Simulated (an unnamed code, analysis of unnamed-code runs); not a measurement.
# The vacancy V_O in MgO (Fm-3m) at charge +2, part 2 of 2

One charge state (+2) of a vacancy in MgO (Fm-3m), run in a cell of 54 host atoms with 1 O taken out.

unnamed code; plane-wave PAW DFT, PBEsol; relaxation and single points of a defect supercell at fixed charge in a uniform background.

So far: Starting point; Geometry, PBEsol.

## (3) Levels and charges at this geometry

Level of this step: plane-wave PAW DFT, PBEsol; single point of a charged defect supercell on the structure relaxed with PBEsol; PAW set soft_1 (unnamed code).

The relaxed structure is kept and the sampling changed to a 2×2×2 shifted mesh. This run also reports how far each state near the gap is spread.

The sampling is now a 2×2×2 shifted mesh.

Input file qp2.point/input.yaml:

```yaml
crystal:
  checkpoint: "../qp2.relax_smeared.run"
  host: checkpoint
total_charge: 2
basis:
  ecutwfc: 420
  xc_grid: 2
hamiltonian:
  xc: pbesol
  pseudopotentials: { kind: paw, paw: { folder: soft_1 }, xc_functional: pbe }
kpoints:
  mp_grid: { grid: [2, 2, 2], shift: [0.5, 0.5, 0.5] }
scf:
  occupations: { method: fermi_dirac, width: 0.01 }
  max_iter: 100
output:
  forces: true
  eigenvalues: true
  charged_corrections:
    epsilon: 3.24
    static_epsilon: 10.37
    defect_position: [0.5, 0.5, 0.5]
  eigenstates: { localisation: true }
  populations: true
  band_densities: [{ bands: [v1, v1] }, { bands: [c1, c1] }]
  write_density: true
  write_potential: true
  volumetric_format: npy
checkpoint:
  read: "../qp2.relax_smeared.run"
  write: "../qp2.point.run"
  compress: false
  write_wavefunctions: false
  write_every: 100000
```

Command:

```console
$ dft run input.yaml --threads 4 --pin off --max-ram 11304MiB --backend cpu --events-out ev --progress --plain --runs-dir out
```

Numbers of over 12 decimals in the logs are rounded to 6 here.

What it wrote:

```text
[...]
Warning: the atoms were moved onto the symmetric positions of the space group found under crystal.symmetry.tolerance 1.0e-5 (fractional; [...]
Warning: at least one further symmetry operation maps every atom of the structure, as the run holds it, onto an atom to within 2.65e-5 (fractional), and is not used: no operation is sought that the atoms, as the run holds them, miss by more than 2.00e-5, [...]
Warning: 8 further operations each map every atom onto an atom to within the bar at which the run's group was sought, crystal.symmetry.tolerance = 1.0e-5 (fractional) or twice it, and were not used: together with those that the run uses (4 unitary) they do [...]
Warning: crystal.symmetry: narrowed to the stabiliser of the k-point mesh — unitary ops 4 → 2; [...]
Warning: checkpoint.read: the run can stay near the saved state's solution: 52 site(s) moved relative to the saved geometry (max |Δs| = 7.612e-6 fractional); [...]
crystal.checkpoint: the structure is that of <dir>, a `relax` run, at its step 5: its result, under pbesol at a charge of 2 e; 53 atoms read, 0 with a starting moment; crystal.structure_sha256 for this input is
[...]
Crystal: 53 atoms, lattice volume = 505.423 Å³
Basis set: ecut = 420 eV, 9841 PW (Γ), exchange–correlation on 120×120×120 points (8 copies of the dense FFT grid, shifted against one another)
Bands: 265, of which v1, the nominal top of the filled ones, is band 212 counted from 1 (211 counted from 0)
Symmetry: 2 space group operations
k-points: 3 of 8 (time reversal used)
[...]
iter 1 solved again at ethr=2.97e-5 eV; its pass at ethr=3.10e-3 eV (dr2=1.26e-1 eV) is discarded
[...]
SCF iter   8: F=-66304.044331 eV  HF=-66304.044331 eV  |F-HF|=1.19e-8  |Δ(HF+E_count)|=   3.03e-8  Δρ=3.10e-6  dr2=2.30e-8  ethr=2.36e-11  ⟨swp⟩=11.7  Hψ=5254  notcnv=0
SCF 1 converged in 8 iterations: F = -66304.044331 eV  dr2 = 2.30e-8
[...]
SCF converged after 8 iterations
Free energy (F): -66304.044331 eV
[...]
Internal energy: -66304.044331 eV  (E = F + TS)
E sigma→0 (E₀):  -66304.044331 eV
Fermi energy:    8.966292 eV
[...]
--- Forces (eV/Å), atoms counted from 1 ---
  atom   1  Mg     0.00000000    -0.00023213     0.00023213
  atom   2  O     -0.00050705    -0.00037972    -0.00058252
  [... 9 atoms left out ...]
  atom  12  O      0.03039993    -0.00025798    -0.03041228
  [... 15 atoms left out ...]
  atom  28  Mg     0.00031109     0.00017750     0.11292983
  atom  29  O      0.03052036     0.03053274     0.00088734
  [... 2 atoms left out ...]
  atom  32  Mg     0.00031009     0.11235480     0.00050971
  atom  33  O      0.02984570     0.00051790     0.02983173
  atom  34  Mg    -0.11269822    -0.00013336    -0.00048786
  [... 9 atoms left out ...]
  atom  44  Mg     0.11269822     0.00048786     0.00013336
  atom  45  O      0.00062968     0.03024406     0.03016520
  atom  46  Mg    -0.00031109    -0.11292983    -0.00017750
  [... 3 atoms left out ...]
  atom  50  Mg    -0.00031009    -0.00050971    -0.11235480
  [... 3 atoms left out ...]
  max |Σ_I F_I| component: 2.45e-7 eV/Å
--- Charged-cell corrections in eV (Makov–Payne, q = +2.000 e, ε = 3.240 of the electrons, 10.370 with the ions) ---
[...]
E_corr1          = +3.222983  (monopole, q²α_M/2εL)
  F Makov-Payne    = n/a  (the rows are of the electrons' constant alone; dft place-levels tells what screens the charge)
[...]
--- Band table (eV) ---
[...]
[... further k-points left out ...]
--- Löwdin populations: 53 sites ---
  site symbol       q [e]
     0     Mg      8.4521
     1      O      7.3648
  [... 9 atoms left out ...]
    11      O      7.3511
  [... 15 atoms left out ...]
    27     Mg      8.4823
    28      O      7.3510
  [... 2 atoms left out ...]
    31     Mg      8.4823
    32      O      7.3510
    33     Mg      8.4823
  [... 9 atoms left out ...]
    43     Mg      8.4823
    44      O      7.3510
    45     Mg      8.4823
  [... 3 atoms left out ...]
    49     Mg      8.4823
  [... 3 atoms left out ...]
  spilling = 0.009129 (of n_electrons = 424.000000)
--- Band densities, each state counted as filled ---
  window                                       electrons  max residual (eV)  cut levels
  bands: [v1, v1]                               2.000000             3.2e-9           1
  bands: [c1, c1]                               2.000000             4.9e-4           0
```

Wall time 33 s (4 threads of Arm Neoverse V1, shared host); peak memory 2 GiB; 2.2 min of CPU time.

Under PBEsol at a 2×2×2 shifted mesh the largest force component on this structure is 0.11 eV/Å, so it isn't at rest in these settings.

From eigenstates.tsv, first k-point; energies on the run's zero. The participation number counts the atoms that a state is spread over, of 53; bands count from 0.

```
spin  band  energy (eV)  occupation  participation  largest share on  share
both   206        7.298        2.00           23.2                O2   0.08
both   207        7.298        2.00           23.2                O2   0.08
both   208        7.431        2.00           27.1                O4   0.05
both   209        7.431        2.00           27.1               O20   0.05
both   210        7.689        2.00           27.0               O20   0.05
both   211        7.689        2.00           27.0                O4   0.05
both   212       10.236        0.00           14.6              Mg28   0.10
both   213       13.258        0.00           51.8              Mg28   0.02
both   214       14.446        0.00           37.9              Mg28   0.05
both   215       14.826        0.00           23.1              Mg28   0.08
both   216       14.826        0.00           23.1              Mg34   0.09
```

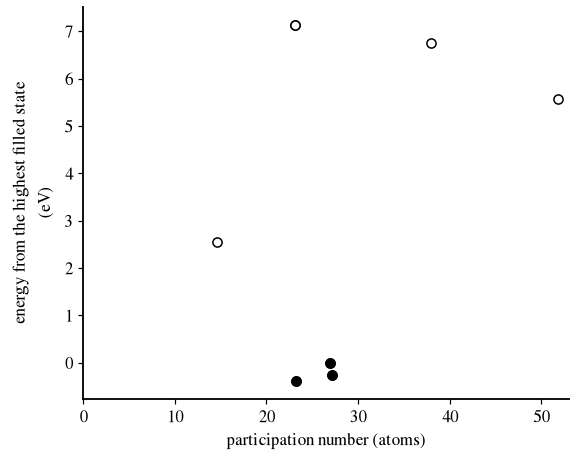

States next to the filling edge at the first k-point: energy against spread. Filled marks are occupied, open marks empty.

Under PBEsol at the first k-point of a 2×2×2 shifted mesh, the highest filled state is spread over 27 of 53 atoms, and the lowest empty one, 2.55 eV above it, is spread over 15 of 53 atoms.

Valence electrons by atom (Löwdin), nearest atoms first, with the excess over far atoms of the same element, which can also hold differences between inequivalent host sites (the log counts sites from 0):

```
atom  distance from the centre (Å)  electrons  excess
Mg34                          2.29      8.482   0.015
Mg46                          2.29      8.482   0.015
Mg50                          2.29      8.482   0.015
Mg28                          2.30      8.482   0.015
Mg32                          2.30      8.482   0.015
Mg44                          2.30      8.482   0.015
 O29                          2.92      7.351  -0.021
 O33                          2.92      7.351  -0.021
```

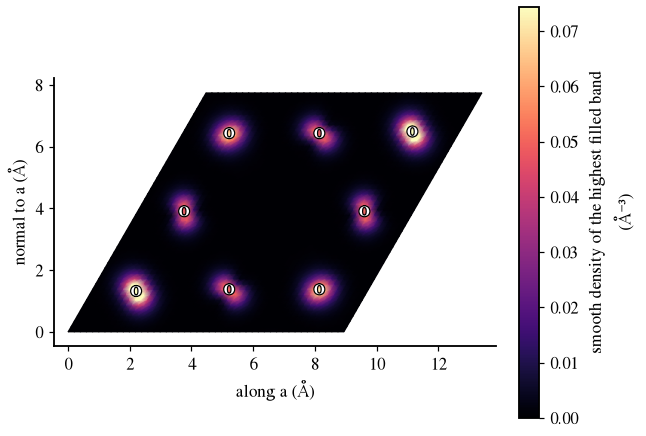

Smooth density of the highest filled band in the ac plane at fractional y = 0.500, through the centre, with atoms of O within 0.45 Å of it.

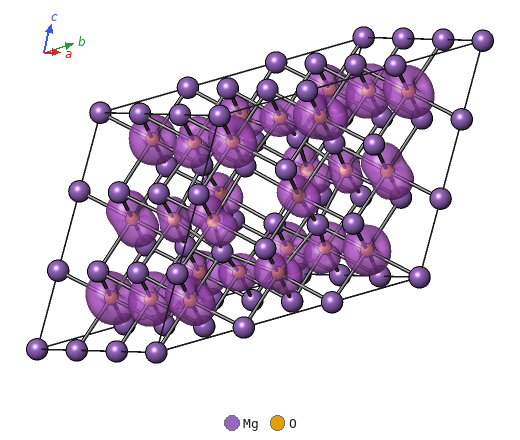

Surface of smooth density of the highest filled band = 0.01 Å⁻³, which holds about 70 % of the integral of its size. Bonds to atoms that aren't drawn are left out.

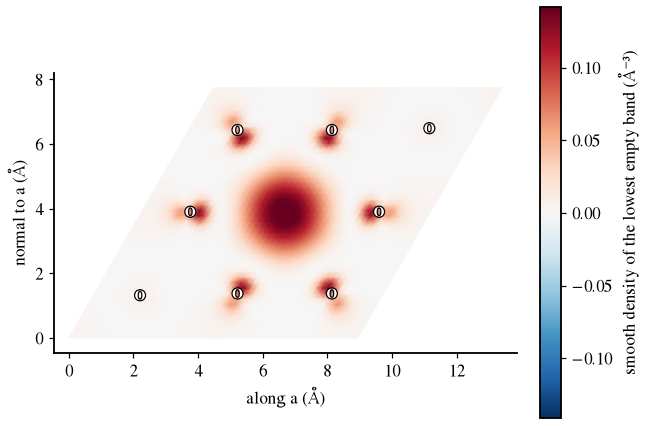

Smooth density of the lowest empty band in the ac plane at fractional y = 0.500, through the centre, with atoms of O within 0.45 Å of it.

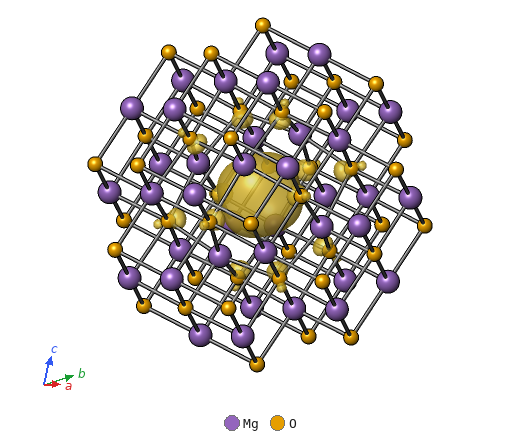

Surface of smooth density of the lowest empty band = 0.053 Å⁻³, which holds about 50 % of the integral of its size. Atoms within 5.5 Å of the centre are drawn.

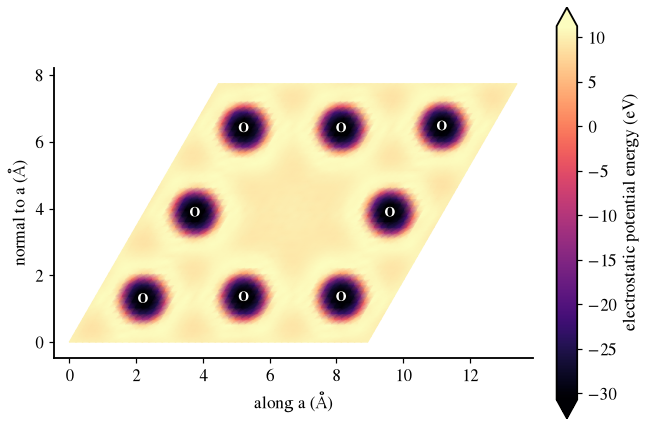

Electrostatic potential energy in the ac plane at fractional y = 0.500, through the centre, with atoms of O within 0.45 Å of it. With pseudopotentials it is smooth inside the atoms' cores, unlike the true potential.

From the caveats of place-levels on the PBEsol run of this state at a 2×2×2 shifted mesh, each cut to its opening words:

- charge +2: it parts from the run that its charge is read beside by 2 carriers, of which the mean alone is read, by its potential at epsilon 3.24, taken for that of held [...]
- charge +2: its alignment with the host at atomic sites is doubtful: the cell is too small to show whether the defect's potential has decayed: take a larger one

## (4) Summary of results

* charge: +2
* total moment: none, the run has no spin polarisation
* energy gained in the first finished relaxation of this state as set up: 2.72 eV, from the randomly displaced start
* largest displacement from the ideal sites: 0.19 Å
* atoms nearest to the centre: Mg 2.29, Mg 2.29, Mg 2.29, Mg 2.30, Mg 2.30, Mg 2.30 Å
* correction by place-levels, image charge and alignment (PBEsol): 0.65 eV
* highest filled state at the first k-point: spread over 27 of 53 atoms
* lowest empty state at the first k-point: 2.55 eV above it, spread over 15 of 53 atoms

**Reading.** At charge +2 the cell relaxes by 2.72 eV from its start (a figure that depends in part on that start) in its first finished relaxation; after the last one (PBEsol) atoms stand up to 0.19 Å from the ideal sites; at the first k-point the highest filled state is spread over 27 of 53 atoms and the lowest empty one lies 2.55 eV above it. place-levels (PBEsol) holds charge +2 at 0 μB, and puts (+2/+1) at 1.47 eV above the valence top, with a gap of 4.62 eV. The energy fell by 2.723 eV from the randomly displaced start; against the sites as typed, Mg46 ends farthest off, by 0.19 Å, once the mean shift is taken out. Against a neutral run at the same places, place-levels reads the difference in charge as narrow (0.93 Å where it is widest against the cell, wide from 1.26 Å); the carrier so read can be that of either run. Keep in mind: the images are only 8.9 Å apart; PBEsol makes the gap too small and tends to spread out bound carriers; force components of up to 0.11 eV/Å remain in a run at the final settings.

[Logs are printed without paths, hosts, clocks, repeated set-up lines and the standing remarks that a program may print on its own settings, such as how far it seeks lower states.]

[Hosts, paths, dates, database ids (printed as entryN), source tags and the programs' standing remarks are cut or masked in the printed files.]

[A defect's name tells the site on which it was built; relaxed atoms can leave that site.]

[For some hosts the program warned that the k-mesh of the response run may be too coarse for force constants and the static dielectric constant; such warnings are not shown here.]
